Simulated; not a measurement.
**C2H3F3Ge: one molecule under many settings**

How do the results and run time of C2H3F3Ge respond when the settings are drawn wide?

Program: an electronic-structure code, Gaussian basis. Level of theory: the settings change from run to run. These are calculated values, not measurements.

## (1) The geometry

The structure was relaxed beforehand with PBE0-D4 in a triple-zeta def2 set.

SMILES `C=[CH][Ge]([F])([F])[F]`, 9 atoms, charge 0, spin multiplicity 1.

Atoms are counted from 1 here; the program's logs count them from 0.

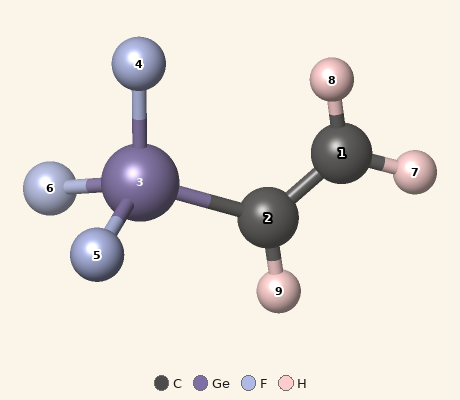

The geometry (carbon dark grey, germanium purple, fluorine light blue, hydrogen pink); atoms are numbered from 1 in the order of the file.

Geometry (Å):

```xyz
9
C2H3F3Ge
C     0.2654   -1.5144    0.4153
C     0.3688   -0.2239    0.7059
Ge   -0.2781    1.0893   -0.5109
F    -0.9506    0.3549   -1.9061
F     0.9196    2.1746   -1.0765
F    -1.5026    2.0996    0.1312
H     0.6293   -2.2749    1.0993
H    -0.1824   -1.8647   -0.5088
H     0.8190    0.1132    1.6336
```

## (2) CAM-B3LYP/cc-pVDZ

Options: atoms shaken by 0.03 Å, density fitting with def2-universal-jkfit, D3(BJ) dispersion.

in.yaml reads:

```yaml
crystal:
  periodic: [false, false, false]
  atoms:
    - {symbol: C, position_ang: [0.283524, -1.498386, 0.412350]}
    - {symbol: C, position_ang: [0.319520, -0.251848, 0.728322]}
    - {symbol: Ge, position_ang: [-0.258045, 1.087650, -0.527354]}
    - {symbol: F, position_ang: [-0.947364, 0.344629, -1.930415]}
    - {symbol: F, position_ang: [0.926030, 2.147961, -1.075271]}
    - {symbol: F, position_ang: [-1.518072, 2.099928, 0.118391]}
    - {symbol: H, position_ang: [0.645768, -2.270182, 1.100457]}
    - {symbol: H, position_ang: [-0.213967, -1.867003, -0.528835]}
    - {symbol: H, position_ang: [0.815050, 0.097324, 1.699263]}
basis:
  gaussian: {orbitals: cc-pVDZ, fitting: {mean_field: def2-universal-jkfit}}
hamiltonian: {xc: {name: CAM-B3LYP}, dispersion: d3bj}
```

Launch:

```sh
dft run in.yaml --threads 4 --pin off --events-out ev --progress --plain --max-ram 10444MiB
```

Output:

```text
Functional definition: CAM-B3LYP
  name "CAM-B3LYP"
  cite "Yanai, Tew & Handy, Chem. Phys. Lett. 393, 51 (2004) doi:10.1016/j.cplett.2004.06.011"
  cite "Iikura, Tsuneda, Yanai & Hirao, J. Chem. Phys. 115, 3540 (2001) doi:10.1063/1.1383587"
  cite "Becke, Phys. Rev. A 38, 3098 (1988) doi:10.1103/PhysRevA.38.3098"
  cite "Lee, Yang & Parr, Phys. Rev. B 37, 785 (1988) doi:10.1103/PhysRevB.37.785"
  cite "Vosko, Wilk & Nusair, Can. J. Phys. 58, 1200 (1980) doi:10.1139/p80-159"
  parameter alpha = 0.19
  parameter beta = 0.46
  parameter omega = 0.33/bohr
  parameter ac = 0.81
  # Exact exchange under (alpha + beta erf(omega r))/r, Becke's under what is left of 1/r.
  exchange = (1 - alpha - beta)*b88_x + beta*b88_x_sr(omega) + alpha*exact_x + beta*exact_x_lr(omega)
  correlation = (1 - ac)*vwn5_c + ac*lyp_c
701 factors; integrals over basis functions are off by at most 2.6e-1 eV
701 factors; integrals over basis functions are off by at most 4.5e-7 eV
mean field evaluation 1: about -66787.2979 eV, gradient 5.8e1 eV
mean field evaluation 2: about -66785.8338 eV, gradient 7.0e1 eV
mean field evaluation 4: about -66793.4900 eV, gradient 1.5e0 eV
mean field evaluation 8: about -66793.5000 eV, gradient 1.8e-2 eV
mean field -66793.49995918 eV, -2454.6158492394 hartree, gradient 4.9e-5 eV, S^2 0.000000; 0 other end points of the search recorded, 0 dependent functions left out
reference -66793.50007188 eV, -2454.6158533811 hartree; 37, 37 occupied and 75, 75 virtual orbitals, 701 factors
Total energy: -66793.64029206 eV, -2454.6210063778 hartree
```

Run time: 1.1 s. Hardware: 4 threads of Intel Xeon Platinum 8488C, shared host; peak memory 0.34 GiB.

## (3) PBE0-DH/pcseg-2

Set apart from the defaults: a grid of angular degree 23.

in.yaml reads:

```yaml
crystal:
  periodic: [false, false, false]
  atoms:
    - {symbol: C, position_ang: [0.265415, -1.514388, 0.415320]}
    - {symbol: C, position_ang: [0.368775, -0.223882, 0.705922]}
    - {symbol: Ge, position_ang: [-0.278102, 1.089295, -0.510918]}
    - {symbol: F, position_ang: [-0.950626, 0.354930, -1.906096]}
    - {symbol: F, position_ang: [0.919581, 2.174620, -1.076475]}
    - {symbol: F, position_ang: [-1.502559, 2.099593, 0.131175]}
    - {symbol: H, position_ang: [0.629283, -2.274925, 1.099329]}
    - {symbol: H, position_ang: [-0.182388, -1.864705, -0.508788]}
    - {symbol: H, position_ang: [0.819022, 0.113161, 1.633632]}
basis:
  gaussian: {orbitals: pcseg-2, final_grid: {core_spheres: 8, valence_spheres: 7, degree: 23}}
hamiltonian: {xc: {name: PBE0-DH}}
output: {forces: true}
```

Same command.

Output (excerpt; [...] marks lines left out):

```text
Functional definition: PBE0-DH
  name "PBE0-DH"
  cite "Brémond & Adamo, J. Chem. Phys. 135, 024106 (2011) doi:10.1063/1.3604569"
  cite "Perdew, Burke & Ernzerhof, Phys. Rev. Lett. 77, 3865 (1996) doi:10.1103/PhysRevLett.77.3865"
[...]
1437 factors; integrals over basis functions are off by at most 8.0e-4 eV
[...]
mean field -66773.82785177 eV, -2453.8929126265 hartree, gradient 7.2e-6 eV, S^2 0.000000; 0 other end points of the search recorded, 0 dependent functions left out
14 core orbitals not correlated: weight in the atoms' cores, before any rotation towards them, 1.000 or more for the frozen orbitals, at most 0.000 for the correlated occupied ones
reference -66773.82787569 eV, -2453.8929135053 hartree; 23, 23 occupied and 198, 198 virtual orbitals, 1437 factors
second order -40.68826324 eV of doubles, -0.00000000 eV of singles
[...]
Total energy: -66778.91390859 eV, -2454.0798217671 hartree
Atom 0 at     0.265415    -1.514388     0.415320 Å, force    -0.000883    -0.026326    -0.003937 eV/Å
Atom 1 at     0.368775    -0.223882     0.705922 Å, force    -0.002208     0.051555    -0.001356 eV/Å
Atom 2 at    -0.278102     1.089295    -0.510918 Å, force    -0.114335     0.187056    -0.218413 eV/Å
Atom 3 at    -0.950626     0.354930    -1.906096 Å, force     0.173275     0.200384     0.360821 eV/Å
Atom 4 at     0.919581     2.174620    -1.076475 Å, force    -0.318322    -0.278527     0.145542 eV/Å
Atom 5 at    -1.502559     2.099593     0.131175 Å, force     0.321100    -0.259160    -0.174006 eV/Å
Atom 6 at     0.629283    -2.274925     1.099329 Å, force    -0.057463     0.127456    -0.108684 eV/Å
Atom 7 at    -0.182388    -1.864705    -0.508788 Å, force     0.068327     0.064719     0.143373 eV/Å
Atom 8 at     0.819022     0.113161     1.633632 Å, force    -0.069491    -0.067156    -0.143342 eV/Å
Dipole moment:     0.257312    -0.644137     0.476144 e Å
```

Run time: 9.5 s. Hardware: 4 threads of Intel Xeon Platinum 8488C, shared host; peak memory 0.79 GiB.

Largest force 0.448 eV/Å, dipole 4.04 D.

## (4) LC-wPBE/cc-pVTZ

Options: a grid of angular degree 23.

Changes to in.yaml since step 3:

```diff
@@ -13,4 +13,4 @@
 basis:
-  gaussian: {orbitals: pcseg-2, final_grid: {core_spheres: 8, valence_spheres: 7, degree: 23}}
-hamiltonian: {xc: {name: PBE0-DH}}
+  gaussian: {orbitals: cc-pVTZ, final_grid: {core_spheres: 8, valence_spheres: 7, degree: 23}}
+hamiltonian: {xc: {name: LC-wPBE}}
 output: {forces: true}
```

Same command.

Output (excerpt; [...] marks lines left out):

```text
Functional definition: LC-wPBE
  name "LC-wPBE"
  cite "Vydrov & Scuseria, J. Chem. Phys. 125, 234109 (2006) doi:10.1063/1.2409292"
  cite "Heyd & Scuseria, J. Chem. Phys. 120, 7274 (2004) doi:10.1063/1.1668634"
  cite "Ernzerhof & Perdew, J. Chem. Phys. 109, 3313 (1998) doi:10.1063/1.476928"
  cite "Perdew, Burke & Ernzerhof, Phys. Rev. Lett. 77, 3865 (1996) doi:10.1103/PhysRevLett.77.3865"
  parent pbe
[...]
1303 factors; their error is unknown
368 factors; integrals over basis functions are off by at most 2.0e-5 eV
[...]
mean field -66786.15323972 eV, -2454.3458622790 hartree, gradient 4.8e-5 eV, S^2 0.000000; 0 other end points of the search recorded, 0 dependent functions left out
[...]
reference -66786.15323972 eV, -2454.3458622793 hartree; 37, 37 occupied and 198, 198 virtual orbitals, 1303 factors
Total energy: -66786.15323972 eV, -2454.3458622793 hartree
Atom 0 at     0.265415    -1.514388     0.415320 Å, force     0.030721     0.295944     0.080209 eV/Å
Atom 1 at     0.368775    -0.223882     0.705922 Å, force    -0.089213    -0.131210    -0.188335 eV/Å
Atom 2 at    -0.278102     1.089295    -0.510918 Å, force     0.020459    -0.061750     0.036933 eV/Å
Atom 3 at    -0.950626     0.354930    -1.906096 Å, force     0.063220     0.069210     0.132506 eV/Å
Atom 4 at     0.919581     2.174620    -1.076475 Å, force    -0.108007    -0.109195     0.047537 eV/Å
Atom 5 at    -1.502559     2.099593     0.131175 Å, force     0.108162    -0.103125    -0.061664 eV/Å
Atom 6 at     0.629283    -2.274925     1.099329 Å, force    -0.014351     0.046571    -0.027074 eV/Å
Atom 7 at    -0.182388    -1.864705    -0.508788 Å, force     0.011591     0.041176     0.027704 eV/Å
Atom 8 at     0.819022     0.113161     1.633632 Å, force    -0.022583    -0.047622    -0.047816 eV/Å
Dipole moment:     0.244652    -0.612614     0.452715 e Å
```

It took 2 s on 4 threads of Intel Xeon Platinum 8488C, shared host; peak memory 0.44 GiB.

Largest force 0.308 eV/Å, dipole 3.84 D.

## (5) rPW86-PBE/STO-3G

Options: atoms shaken by 0.15 Å, D3(BJ) with three-body dispersion, relativity set to scalar.

in.yaml reads:

```yaml
crystal:
  periodic: [false, false, false]
  atoms:
    - {symbol: C, position_ang: [0.515162, -1.576952, 0.518162]}
    - {symbol: C, position_ang: [0.301794, -0.251813, 0.582719]}
    - {symbol: Ge, position_ang: [-0.466040, 0.850353, -0.544507]}
    - {symbol: F, position_ang: [-1.027056, 0.299953, -2.092025]}
    - {symbol: F, position_ang: [1.026042, 2.445476, -0.997482]}
    - {symbol: F, position_ang: [-1.428547, 2.115862, 0.195058]}
    - {symbol: H, position_ang: [0.724597, -2.019247, 1.067401]}
    - {symbol: H, position_ang: [-0.315336, -1.892411, -0.553265]}
    - {symbol: H, position_ang: [0.986512, 0.157500, 1.523786]}
basis:
  gaussian: {orbitals: STO-3G}
hamiltonian: {xc: {name: rPW86-PBE}, dispersion: d3bjatm, pseudopotentials: {relativity: scalar}}
output: {forces: true}
```

Same command.

Output (excerpt; [...] marks lines left out):

```text
Functional definition: rPW86-PBE
  name "rPW86-PBE"
  cite "Murray, Lee & Langreth, J. Chem. Theory Comput. 5, 2754 (2009) doi:10.1021/ct900365q"
  cite "Perdew, Burke & Ernzerhof, Phys. Rev. Lett. 77, 3865 (1996) doi:10.1103/PhysRevLett.77.3865"
  parent pbe
[...]
587 factors; integrals over basis functions are off by at most 3.5e-5 eV
[...]
mean field -66486.23810632 eV, -2443.3241844164 hartree, gradient 2.5e-5 eV, S^2 0.000000; 2 other end points of the search recorded, 0 dependent functions left out
[...]
reference -66486.23816599 eV, -2443.3241866094 hartree; 37, 37 occupied and 9, 9 virtual orbitals, 587 factors
Total energy: -66486.41367320 eV, -2443.3306363804 hartree
Relativity: scalar
Atom 0 at     0.515162    -1.576952     0.518162 Å, force   -18.386579    25.901786   -38.045796 eV/Å
Atom 1 at     0.301794    -0.251813     0.582719 Å, force     3.050542     2.376676     3.032998 eV/Å
Atom 2 at    -0.466040     0.850353    -0.544507 Å, force     3.526939     3.534217    -0.084848 eV/Å
Atom 3 at    -1.027056     0.299953    -2.092025 Å, force     0.020105     0.372638     0.963468 eV/Å
Atom 4 at     1.026042     2.445476    -0.997482 Å, force    -2.739377    -3.249471     0.638106 eV/Å
Atom 5 at    -1.428547     2.115862     0.195058 Å, force    -0.033316    -1.038505    -0.611080 eV/Å
Atom 6 at     0.724597    -2.019247     1.067401 Å, force    13.237738   -27.146527    32.299549 eV/Å
Atom 7 at    -0.315336    -1.892411    -0.553265 Å, force     3.585305    -0.630895     4.122043 eV/Å
Atom 8 at     0.986512     0.157500     1.523786 Å, force    -2.261356    -0.119919    -2.314441 eV/Å
Dipole moment:    -0.248524    -0.222052     0.073356 e Å
```

Wall time 1.7 s (4 threads of Intel Xeon Platinum 8488C, shared host).

Largest force 49.563 eV/Å, dipole 1.64 D.

## (6) CAM-B3LYP/aug-pcseg-2

This run has density fitting with cc-pVTZ-jkfit, D3(BJ) dispersion, the search for lower states set to full.

in.yaml reads:

```yaml
crystal:
  periodic: [false, false, false]
  atoms:
    - {symbol: C, position_ang: [0.265415, -1.514388, 0.415320]}
    - {symbol: C, position_ang: [0.368775, -0.223882, 0.705922]}
    - {symbol: Ge, position_ang: [-0.278102, 1.089295, -0.510918]}
    - {symbol: F, position_ang: [-0.950626, 0.354930, -1.906096]}
    - {symbol: F, position_ang: [0.919581, 2.174620, -1.076475]}
    - {symbol: F, position_ang: [-1.502559, 2.099593, 0.131175]}
    - {symbol: H, position_ang: [0.629283, -2.274925, 1.099329]}
    - {symbol: H, position_ang: [-0.182388, -1.864705, -0.508788]}
    - {symbol: H, position_ang: [0.819022, 0.113161, 1.633632]}
basis:
  gaussian: {orbitals: aug-pcseg-2, fitting: {mean_field: cc-pVTZ-jkfit}}
hamiltonian: {xc: {name: CAM-B3LYP}, dispersion: d3bj}
scf: {lower_state_search: full}
output: {forces: true}
```

Same command.

Output (excerpt; [...] marks lines left out):

```text
Functional definition: CAM-B3LYP
  name "CAM-B3LYP"
  cite "Yanai, Tew & Handy, Chem. Phys. Lett. 393, 51 (2004) doi:10.1016/j.cplett.2004.06.011"
  cite "Iikura, Tsuneda, Yanai & Hirao, J. Chem. Phys. 115, 3540 (2001) doi:10.1063/1.1383587"
  cite "Becke, Phys. Rev. A 38, 3098 (1988) doi:10.1103/PhysRevA.38.3098"
  cite "Lee, Yang & Parr, Phys. Rev. B 37, 785 (1988) doi:10.1103/PhysRevB.37.785"
  cite "Vosko, Wilk & Nusair, Can. J. Phys. 58, 1200 (1980) doi:10.1139/p80-159"
[...]
  # Exact exchange under (alpha + beta erf(omega r))/r, Becke's under what is left of 1/r.
[...]
692 factors; integrals over basis functions are off by at most 7.6e-1 eV
692 factors; integrals over basis functions are off by at most 2.0e-2 eV
[...]
mean field -66800.67151733 eV, -2454.8793991404 hartree, gradient 5.2e-5 eV, S^2 0.000000; 0 other end points of the search recorded, 0 dependent functions left out
[...]
Total energy: -66800.81206424 eV, -2454.8845641443 hartree
Atom 0 at     0.265415    -1.514388     0.415320 Å, force     0.016554     0.135630     0.041360 eV/Å
Atom 1 at     0.368775    -0.223882     0.705922 Å, force     0.006023    -0.187792    -0.000061 eV/Å
Atom 2 at    -0.278102     1.089295    -0.510918 Å, force     0.026896    -0.055152     0.050355 eV/Å
Atom 3 at    -0.950626     0.354930    -1.906096 Å, force     0.004529     0.025412     0.011024 eV/Å
Atom 4 at     0.919581     2.174620    -1.076475 Å, force    -0.024203    -0.003558    -0.002724 eV/Å
Atom 5 at    -1.502559     2.099593     0.131175 Å, force     0.012586    -0.002709    -0.021632 eV/Å
Atom 6 at     0.629283    -2.274925     1.099329 Å, force    -0.038285     0.087821    -0.072602 eV/Å
Atom 7 at    -0.182388    -1.864705    -0.508788 Å, force     0.046730     0.041725     0.098403 eV/Å
Atom 8 at     0.819022     0.113161     1.633632 Å, force    -0.050831    -0.041377    -0.104122 eV/Å
Dipole moment:     0.255314    -0.639282     0.472443 e Å
```

It took 8.5 s on 4 threads of Intel Xeon Platinum 8488C, shared host; peak memory 1.4 GiB.

Largest force 0.188 eV/Å, dipole 4.01 D.

## (7) PBEsol/6-31G

Set apart from the defaults: finite nuclei, D4 dispersion.

Changes to in.yaml since step 6:

```diff
@@ -13,5 +13,4 @@
 basis:
-  gaussian: {orbitals: aug-pcseg-2, fitting: {mean_field: cc-pVTZ-jkfit}}
-hamiltonian: {xc: {name: CAM-B3LYP}, dispersion: d3bj}
-scf: {lower_state_search: full}
+  gaussian: {orbitals: 6-31G, nuclear_model: gaussian}
+hamiltonian: {xc: {name: PBEsol}, dispersion: d4}
 output: {forces: true}
```

The command is unchanged.

Output (excerpt; [...] marks lines left out):

```text
Functional definition: PBEsol
  name "PBEsol"
  cite "Perdew et al., Phys. Rev. Lett. 100, 136406 (2008) doi:10.1103/PhysRevLett.100.136406"
  cite "Perdew, Burke & Ernzerhof, Phys. Rev. Lett. 77, 3865 (1996) doi:10.1103/PhysRevLett.77.3865"
  parent pbesol
[...]
1075 factors; their error is unknown
[...]
mean field -66689.72676290 eV, -2450.8022546163 hartree, gradient 2.7e-5 eV, S^2 0.000000; 0 other end points of the search recorded, 0 dependent functions left out
[...]
reference -66689.72680430 eV, -2450.8022561375 hartree; 37, 37 occupied and 43, 43 virtual orbitals, 1075 factors
Total energy: -66689.78952607 eV, -2450.8045611203 hartree
Atom 0 at     0.265415    -1.514388     0.415320 Å, force    -0.064724    -0.635666    -0.171784 eV/Å
Atom 1 at     0.368775    -0.223882     0.705922 Å, force    -0.036731     0.769376    -0.023735 eV/Å
Atom 2 at    -0.278102     1.089295    -0.510918 Å, force     0.504656    -0.828154     0.960929 eV/Å
Atom 3 at    -0.950626     0.354930    -1.906096 Å, force    -0.486534    -0.665021    -1.017344 eV/Å
Atom 4 at     0.919581     2.174620    -1.076475 Å, force     0.964412     0.824086    -0.438100 eV/Å
Atom 5 at    -1.502559     2.099593     0.131175 Å, force    -0.969380     0.763587     0.525729 eV/Å
Atom 6 at     0.629283    -2.274925     1.099329 Å, force     0.130923    -0.330524     0.241330 eV/Å
Atom 7 at    -0.182388    -1.864705    -0.508788 Å, force    -0.190588    -0.155481    -0.391975 eV/Å
Atom 8 at     0.819022     0.113161     1.633632 Å, force     0.147967     0.257796     0.314949 eV/Å
Dipole moment:     0.278456    -0.698402     0.515175 e Å
```

It took 0.6 s on 4 threads of Intel Xeon Platinum 8488C, shared host.

Largest force 1.365 eV/Å, dipole 4.38 D.

## (8) LC-wPBE/6-31G

Changes to in.yaml since step 7:

```diff
@@ -13,4 +13,4 @@
 basis:
-  gaussian: {orbitals: 6-31G, nuclear_model: gaussian}
-hamiltonian: {xc: {name: PBEsol}, dispersion: d4}
+  gaussian: {orbitals: 6-31G}
+hamiltonian: {xc: {name: LC-wPBE}}
 output: {forces: true}
```

Launched as before.

Output (excerpt; [...] marks lines left out):

```text
Functional definition: LC-wPBE
  name "LC-wPBE"
  cite "Vydrov & Scuseria, J. Chem. Phys. 125, 234109 (2006) doi:10.1063/1.2409292"
  cite "Heyd & Scuseria, J. Chem. Phys. 120, 7274 (2004) doi:10.1063/1.1668634"
  cite "Ernzerhof & Perdew, J. Chem. Phys. 109, 3313 (1998) doi:10.1063/1.476928"
  cite "Perdew, Burke & Ernzerhof, Phys. Rev. Lett. 77, 3865 (1996) doi:10.1103/PhysRevLett.77.3865"
  parent pbe
[...]
1075 factors; their error is unknown
329 factors; integrals over basis functions are off by at most 1.2e-5 eV
[...]
mean field -66769.05913470 eV, -2453.7176655066 hartree, gradient 1.7e-5 eV, S^2 0.000000; 0 other end points of the search recorded, 0 dependent functions left out
[...]
reference -66769.05913471 eV, -2453.7176655069 hartree; 37, 37 occupied and 43, 43 virtual orbitals, 1075 factors
Total energy: -66769.05913471 eV, -2453.7176655069 hartree
Atom 0 at     0.265415    -1.514388     0.415320 Å, force    -0.009662    -0.260782    -0.037074 eV/Å
Atom 1 at     0.368775    -0.223882     0.705922 Å, force    -0.072489     0.391915    -0.119676 eV/Å
Atom 2 at    -0.278102     1.089295    -0.510918 Å, force     0.423526    -0.666609     0.808179 eV/Å
Atom 3 at    -0.950626     0.354930    -1.906096 Å, force    -0.275749    -0.415808    -0.578804 eV/Å
Atom 4 at     0.919581     2.174620    -1.076475 Å, force     0.566408     0.472434    -0.260955 eV/Å
Atom 5 at    -1.502559     2.099593     0.131175 Å, force    -0.571580     0.436615     0.306016 eV/Å
Atom 6 at     0.629283    -2.274925     1.099329 Å, force    -0.018351    -0.008262    -0.038678 eV/Å
Atom 7 at    -0.182388    -1.864705    -0.508788 Å, force    -0.011544    -0.015228    -0.022409 eV/Å
Atom 8 at     0.819022     0.113161     1.633632 Å, force    -0.030558     0.065725    -0.056600 eV/Å
Dipole moment:     0.290940    -0.741116     0.537530 e Å
```

Run time: 0.9 s. Hardware: 4 threads of Intel Xeon Platinum 8488C, shared host.

Largest force 1.130 eV/Å, dipole 4.61 D.

(Part 1 of 2 ends here.)
